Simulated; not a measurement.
Molecular dynamics, with input and output: C₄H₉F₃NTa (part 1 of 2)

The run: molecular dynamics of C₄H₉F₃NTa. Method and program: RKS PBE-d4/def2-SVP.

The geometry comes from this level: PBE0-D4/def2-TZVP.

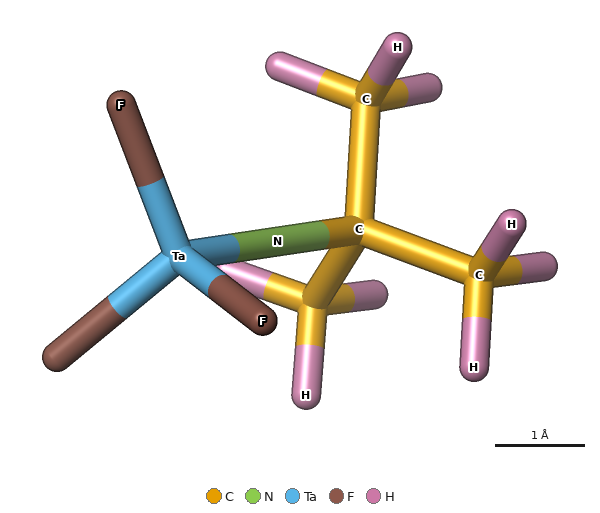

**Figure 1.** The starting structure (stick view, seen at a tilt). Sticks mark near contacts. Bond lengths as drawn: C–C 1.53 Å, C–H 1.09 Å, C–N 1.44 Å, F–Ta 1.88 Å and N–Ta 1.75 Å.

## The input
```yaml
crystal:
  periodic: [false, false, false]
  atoms:
    - {symbol: C, position_ang: [-1.238155, -1.222391, 0.195616]}
    - {symbol: C, position_ang: [-0.077856, -0.254798, 0.419389]}
    - {symbol: C, position_ang: [-0.416655, 0.723826, 1.541914]}
    - {symbol: C, position_ang: [1.194537, -1.027751, 0.760207]}
    - {symbol: N, position_ang: [0.143183, 0.488064, -0.789441]}
    - {symbol: Ta, position_ang: [0.411634, 1.393273, -2.265141]}
    - {symbol: F, position_ang: [0.185682, 3.217583, -1.864826]}
    - {symbol: F, position_ang: [-0.854242, 0.811569, -3.529421]}
    - {symbol: F, position_ang: [2.165598, 1.034739, -2.843399]}
    - {symbol: H, position_ang: [-1.429706, -1.802900, 1.101378]}
    - {symbol: H, position_ang: [-2.147364, -0.676745, -0.064550]}
    - {symbol: H, position_ang: [-1.008503, -1.914540, -0.616952]}
    - {symbol: H, position_ang: [-1.316699, 1.291221, 1.296838]}
    - {symbol: H, position_ang: [-0.590440, 0.185396, 2.476782]}
    - {symbol: H, position_ang: [0.402660, 1.428906, 1.695717]}
    - {symbol: H, position_ang: [1.055248, -1.604349, 1.677931]}
    - {symbol: H, position_ang: [1.451429, -1.717458, -0.046254]}
    - {symbol: H, position_ang: [2.031850, -0.342341, 0.905814]}
basis:
  gaussian: {orbitals: def2-SVP}
hamiltonian: {xc: {name: PBE}, dispersion: d4}
md: {timestep: 1 fs, n_steps: 30, ensemble: nve, temperature: 1000, initial_velocities: maxwell_boltzmann, seed: 36}
```

Hardware: 4 CPU threads, shared host.

Launched with:
```bash
dft run in.yaml --threads 4 --pin off --events-out ev --progress --plain --max-ram 66560MiB --backend cuda --devices 0, --max-vram 37GiB
```

## Output
```
Functional definition: PBE
  name "PBE"
  cite "Perdew, Burke & Ernzerhof, Phys. Rev. Lett. 77, 3865 (1996) doi:10.1103/PhysRevLett.77.3865"
  parent pbe
  parameter kappa = 0.804
  parameter beta = 0.06672455060314922
  exchange = pbe_x(kappa = kappa, mu = beta*pi^2/3)
  correlation = pbe_c(beta = beta)
2074 factors; their error is unknown
mean field evaluation 1: about -15442.0264 eV, gradient 1.1e2 eV
mean field evaluation 2: about -14965.5213 eV, gradient 3.8e2 eV
mean field evaluation 4: about -15466.8446 eV, gradient 3.7e1 eV
mean field evaluation 8: about -15469.4337 eV, gradient 8.2e-1 eV
mean field evaluation 16: about -15469.3294 eV, gradient 6.8e-3 eV
mean field -15469.32940750 eV, -568.4873702374 hartree, gradient 1.2e-5 eV, S^2 0.000000; 0 other end points of the search recorded, 0 dependent functions left out
the calculation of the forces begins
reference -15469.32947336 eV, -568.4873726579 hartree; 40, 40 occupied and 149, 149 virtual orbitals, 2074 factors
md step     0: t =     0.00 fs  T =  1000.0 K  F+E_penalty+E_count = -15469.79386610 eV  E_kin = 2.068160 eV  conserved = -15467.72570612 eV  (34 SCF iters)
these checks for a lower state are left out or cut short: starts, cluster_reference, orbital_swaps, neighbouring_geometries, increment
2074 factors; their error is unknown
mean field -15469.17913212 eV, -568.4818477191 hartree, gradient 1.4e-5 eV, S^2 0.000000; 0 other end points of the search recorded, 0 dependent functions left out
the calculation of the forces begins
reference -15469.17919801 eV, -568.4818501407 hartree; 40, 40 occupied and 149, 149 virtual orbitals, 2074 factors
md step     1: t =     1.00 fs  T =   933.5 K  F+E_penalty+E_count = -15469.64328625 eV  E_kin = 1.930605 eV  conserved = -15467.71268159 eV  (33 SCF iters, 5 dispersion substeps)
[... from here on the SCF iterations and repeated set-up lines of each step are left out, up to the last step ...]
md step     2: t =     2.00 fs  T =   796.9 K  F+E_penalty+E_count = -15469.34556701 eV  E_kin = 1.648122 eV  conserved = -15467.69744537 eV  (33 SCF iters, 5 dispersion substeps)
md step     3: t =     3.00 fs  T =   688.4 K  F+E_penalty+E_count = -15469.12112398 eV  E_kin = 1.423681 eV  conserved = -15467.69744310 eV  (33 SCF iters, 5 dispersion substeps)
md step     4: t =     4.00 fs  T =   621.8 K  F+E_penalty+E_count = -15468.98740553 eV  E_kin = 1.285885 eV  conserved = -15467.70152088 eV  (33 SCF iters, 5 dispersion substeps)
md step     5: t =     5.00 fs  T =   573.0 K  F+E_penalty+E_count = -15468.88618580 eV  E_kin = 1.185092 eV  conserved = -15467.70109361 eV  (33 SCF iters, 5 dispersion substeps)
md step     6: t =     6.00 fs  T =   535.7 K  F+E_penalty+E_count = -15468.81024572 eV  E_kin = 1.107924 eV  conserved = -15467.70232196 eV  (33 SCF iters, 5 dispersion substeps)
md step     7: t =     7.00 fs  T =   501.4 K  F+E_penalty+E_count = -15468.74199826 eV  E_kin = 1.037033 eV  conserved = -15467.70496544 eV  (34 SCF iters, 5 dispersion substeps)
md step     8: t =     8.00 fs  T =   469.4 K  F+E_penalty+E_count = -15468.66816850 eV  E_kin = 0.970861 eV  conserved = -15467.69730716 eV  (34 SCF iters, 5 dispersion substeps)
md step     9: t =     9.00 fs  T =   494.1 K  F+E_penalty+E_count = -15468.71227688 eV  E_kin = 1.021804 eV  conserved = -15467.69047315 eV  (33 SCF iters, 5 dispersion substeps)
md step    10: t =    10.00 fs  T =   600.4 K  F+E_penalty+E_count = -15468.95012698 eV  E_kin = 1.241791 eV  conserved = -15467.70833576 eV  (33 SCF iters, 5 dispersion substeps)
md step    11: t =    11.00 fs  T =   685.6 K  F+E_penalty+E_count = -15469.13841087 eV  E_kin = 1.417834 eV  conserved = -15467.72057652 eV  (33 SCF iters, 5 dispersion substeps)
md step    12: t =    12.00 fs  T =   669.7 K  F+E_penalty+E_count = -15469.09559166 eV  E_kin = 1.385027 eV  conserved = -15467.71056444 eV  (33 SCF iters, 5 dispersion substeps)
md step    13: t =    13.00 fs  T =   606.4 K  F+E_penalty+E_count = -15468.95266372 eV  E_kin = 1.254055 eV  conserved = -15467.69860900 eV  (34 SCF iters, 5 dispersion substeps)
md step    14: t =    14.00 fs  T =   568.6 K  F+E_penalty+E_count = -15468.87788644 eV  E_kin = 1.176008 eV  conserved = -15467.70187856 eV  (33 SCF iters, 5 dispersion substeps)
md step    15: t =    15.00 fs  T =   548.0 K  F+E_penalty+E_count = -15468.83947452 eV  E_kin = 1.133438 eV  conserved = -15467.70603662 eV  (34 SCF iters, 5 dispersion substeps)
md step    16: t =    16.00 fs  T =   517.2 K  F+E_penalty+E_count = -15468.77350192 eV  E_kin = 1.069725 eV  conserved = -15467.70377702 eV  (34 SCF iters, 5 dispersion substeps)
md step    17: t =    17.00 fs  T =   481.2 K  F+E_penalty+E_count = -15468.69843845 eV  E_kin = 0.995208 eV  conserved = -15467.70323073 eV  (34 SCF iters, 5 dispersion substeps)
md step    18: t =    18.00 fs  T =   445.1 K  F+E_penalty+E_count = -15468.62485306 eV  E_kin = 0.920505 eV  conserved = -15467.70434770 eV  (33 SCF iters, 5 dispersion substeps)
md step    19: t =    19.00 fs  T =   417.3 K  F+E_penalty+E_count = -15468.56024386 eV  E_kin = 0.862988 eV  conserved = -15467.69725613 eV  (34 SCF iters, 5 dispersion substeps)
md step    20: t =    20.00 fs  T =   445.0 K  F+E_penalty+E_count = -15468.61429363 eV  E_kin = 0.920417 eV  conserved = -15467.69387615 eV  (37 SCF iters, 5 dispersion substeps)
md step    21: t =    21.00 fs  T =   535.3 K  F+E_penalty+E_count = -15468.81773234 eV  E_kin = 1.107117 eV  conserved = -15467.71061558 eV  (34 SCF iters, 5 dispersion substeps)
md step    22: t =    22.00 fs  T =   592.6 K  F+E_penalty+E_count = -15468.94396852 eV  E_kin = 1.225601 eV  conserved = -15467.71836725 eV  (33 SCF iters, 5 dispersion substeps)
md step    23: t =    23.00 fs  T =   567.1 K  F+E_penalty+E_count = -15468.87913417 eV  E_kin = 1.172856 eV  conserved = -15467.70627817 eV  (33 SCF iters, 5 dispersion substeps)
md step    24: t =    24.00 fs  T =   526.2 K  F+E_penalty+E_count = -15468.78572509 eV  E_kin = 1.088200 eV  conserved = -15467.69752489 eV  (33 SCF iters, 5 dispersion substeps)
md step    25: t =    25.00 fs  T =   522.3 K  F+E_penalty+E_count = -15468.78537055 eV  E_kin = 1.080260 eV  conserved = -15467.70511009 eV  (33 SCF iters, 5 dispersion substeps)
md step    26: t =    26.00 fs  T =   518.7 K  F+E_penalty+E_count = -15468.78182776 eV  E_kin = 1.072825 eV  conserved = -15467.70900322 eV  (34 SCF iters, 5 dispersion substeps)
md step    27: t =    27.00 fs  T =   485.3 K  F+E_penalty+E_count = -15468.70790429 eV  E_kin = 1.003665 eV  conserved = -15467.70423903 eV  (34 SCF iters, 5 dispersion substeps)
md step    28: t =    28.00 fs  T =   442.7 K  F+E_penalty+E_count = -15468.61718477 eV  E_kin = 0.915667 eV  conserved = -15467.70151827 eV  (33 SCF iters, 5 dispersion substeps)
md step    29: t =    29.00 fs  T =   411.7 K  F+E_penalty+E_count = -15468.55326421 eV  E_kin = 0.851395 eV  conserved = -15467.70186918 eV  (34 SCF iters, 5 dispersion substeps)
these checks for a lower state are left out or cut short: starts, cluster_reference, orbital_swaps, neighbouring_geometries, increment
2074 factors; their error is unknown
mean field evaluation 256: about -15468.0766 eV, gradient 3.6e-1 eV
mean field -15468.07684513 eV, -568.4413394196 hartree, gradient 1.5e-5 eV, S^2 0.000000; 0 other end points of the search recorded, 0 dependent functions left out
the calculation of the forces begins
reference -15468.07691206 eV, -568.4413418790 hartree; 40, 40 occupied and 149, 149 virtual orbitals, 2074 factors
2074 factors; their error is unknown
mean field -15468.07684513 eV, -568.4413394196 hartree, gradient 2.4e-5 eV, S^2 0.000000; 1 other end points of the search recorded, 0 dependent functions left out
the calculation of the forces begins
reference -15468.07691206 eV, -568.4413418790 hartree; 40, 40 occupied and 149, 149 virtual orbitals, 2074 factors
md step    30: t =    30.00 fs  T =   402.1 K  F+E_penalty+E_count = -15468.52988723 eV  E_kin = 0.831591 eV  conserved = -15467.69829579 eV  (35 SCF iters, 5 dispersion substeps)
```

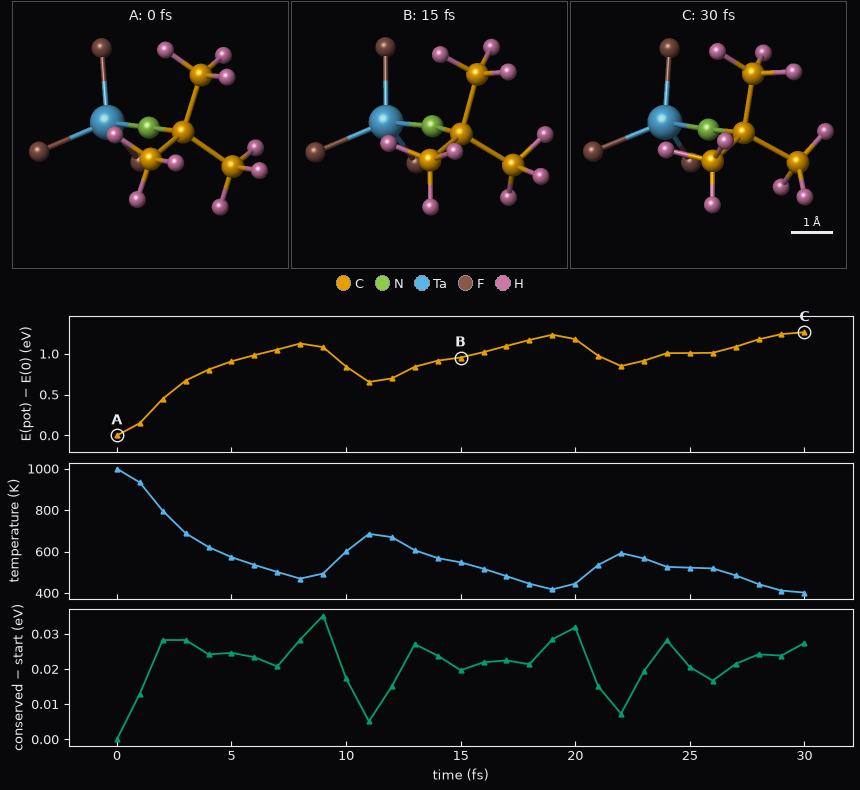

**Figure 2.** Frames of the molecular dynamics (ball-and-stick, seen at a tilt) above the curves, on which the letters mark them. The trajectory kept here has 31 frames over 30 fs. The temperature starts at 1000 K, ranges from 402 to 1000 K and averages 491 K over the second half. The potential energy ends 1.264 eV above its first value. The conserved quantity stays within 0.035 eV. After an unweighted best fit of the last frame on the first, the root-mean-square displacement is 0.41 Å, and H16 has moved furthest (0.84 Å).

```
Total energy: -15468.52995416 eV, -568.4579908690 hartree
Atom 0 at    -1.238480    -1.343239     0.311932 Å, force    -1.778442     1.977077    -0.669153 eV/Å
Atom 1 at    -0.086137    -0.317744     0.506218 Å, force     0.120634     0.447816    -1.428517 eV/Å
Atom 2 at    -0.556141     0.757268     1.474612 Å, force    -1.554451    -2.207724     2.810776 eV/Å
Atom 3 at     1.307077    -0.943918     0.928680 Å, force    -0.822840     0.386252    -2.892481 eV/Å
Atom 4 at     0.171614     0.434314    -0.773834 Å, force    -0.500450    -0.818947     0.448075 eV/Å
Atom 5 at     0.391361     1.385397    -2.263598 Å, force    -0.072115     0.559708    -0.648376 eV/Å
Atom 6 at     0.404126     3.221312    -1.749476 Å, force    -0.219485    -0.222013     0.023873 eV/Å
Atom 7 at    -0.787939     0.893906    -3.701325 Å, force    -0.019916     0.026798     0.663068 eV/Å
Atom 8 at     2.095905     1.085665    -3.009492 Å, force     0.359321    -0.286249     0.213060 eV/Å
Atom 9 at    -1.816470    -1.386740     1.266245 Å, force     0.315072    -0.491347    -0.136851 eV/Å
```

Cost: the run behind this (18 atoms in its input) took 50 s of wall time on one NVIDIA H100 GPU, with 4 threads of AMD EPYC 7R13. The machine and GPU were shared, so the time is rough. The program was a development build.
